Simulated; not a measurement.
# A wrong correction and its price: V_H in MgH₂

An H vacancy (V_H) in MgH₂ (Pbcn), in a supercell of 96 atoms. The total energies were computed with PBEsol. The same total energies are turned into formation energies twice: with the image charges screened by the host's static dielectric constant, and with the electronic dielectric constant.

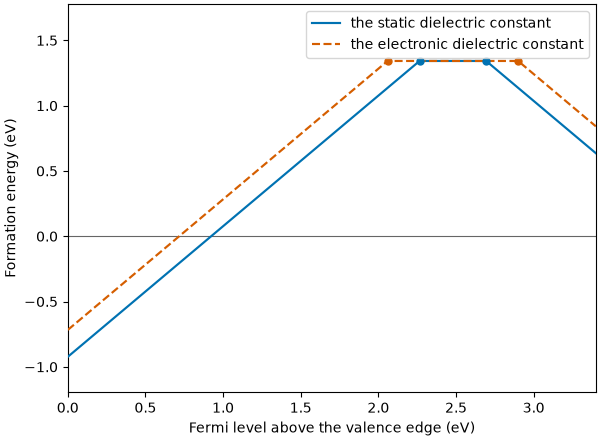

```
charge state  static dielectric constant (eV)  the electronic dielectric constant (eV)  difference (eV)
          +1                            −0.92                                    −0.72             0.21
           0                             1.34                                     1.34             0.00
          −1                             4.04                                     4.24             0.21
```

The ions were relaxed, so their share of the screening is missing; the state +1 shifts up by 0.21 eV, while the neutral one stays. ε(+1/0) moves from 2.27 to 2.06 eV above the valence edge. Energies are for the Fermi level at the valence edge, with pure elements as references.

Wall times in the study that this comes from, which may hold more runs than are used here, all on 4 threads of Arm Neoverse V1, shared host:

| run | level | formula | atoms | charge | k-mesh | cutoff | runs | wall time |
| --- | --- | --- | --- | --- | --- | --- | --- | --- |
| relaxation of atoms | PBEsol | Mg32H63 | 95 | -1 | 1×1×1 | 420 eV | 1 | 48 s |
| relaxation of atoms | PBEsol, spin-polarised | Mg32H63 | 95 | 0 | 1×1×1 | 420 eV | 1 | 77 s |
| relaxation of atoms | PBEsol | Mg32H63 | 95 | +1 | 1×1×1 | 420 eV | 1 | 42 s |
| relaxation of atoms | PBEsol | MgH2 | 24 | 0 | 2×1×2 | 420 eV | 1 | 2 s |
| SCF and bands | PBEsol | MgH2 | 12 | 0 | 6×5×6 | 420 eV | 2 | 11 s each |
| SCF, from a saved state | PBEsol | Mg32H63 | 95 | -1 | 2×2×2 | 420 eV | 1 | 87 s |
| SCF, from a saved state | PBEsol, spin-polarised | Mg32H63 | 95 | 0 | 2×2×2 | 420 eV | 2 | 2.4 to 2.5 min each |
| SCF and fields at the nuclei, from a saved state | PBEsol, spin-polarised | Mg32H63 | 95 | 0 | 2×2×2 | 420 eV | 1 | 2.7 min |
| SCF, from a saved state | PBEsol | Mg32H63 | 95 | +1 | 2×2×2 | 420 eV | 1 | 72 s |
| SCF | PBEsol | MgH2 | 24 | 0 | 4×2×4 | 420 eV | 1 | 1.5 s |
| place-levels (post-processing) | PBEsol | Mg32H63 | 95 | 0 | – | – | 1 | 0.4 s |
| place-levels (post-processing) (altered settings) | PBEsol | Mg32H63 | 95 | 0 | – | – | 1 | 0.39 s |

Each time is that of one step. Some steps read the files of earlier runs, which need not all be listed here.
